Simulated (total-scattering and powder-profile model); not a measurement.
# A simulated diffractometer scan of VO₂

VO₂ in the monoclinic space group P2₁/c, a = 5.356 Å, b = 4.525 Å, c = 5.382 Å and β = 115.2°. The scan is simulated, not measured: kinematic lines for Cu Kα₁ and Kα₂ radiation, an instrument's peak width, crystallites of 200 nm and a microstrain of 0.05 %, a background and counting noise; each point is the mean of three steps.

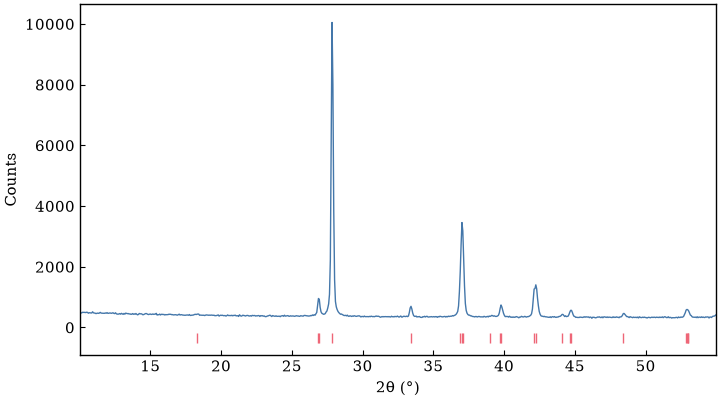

The ticks mark the lines that reach 0.4 % of the strongest. Of the eight that reach 3 % of the strongest, five form maxima of their own and three merge with neighbours. The highest peak, at 27.84°, is (111̄) with d = 3.203 Å. Kα₂ sets a second peak of half the height beside each line, 0.11° higher for (210) at 42.3°, where a line is 0.15° wide, so that the two merge. Between the peaks the scan holds about 330 counts, which scatter by about 10 by chance, so lines under some 0.3 % of the highest peak are lost in noise.
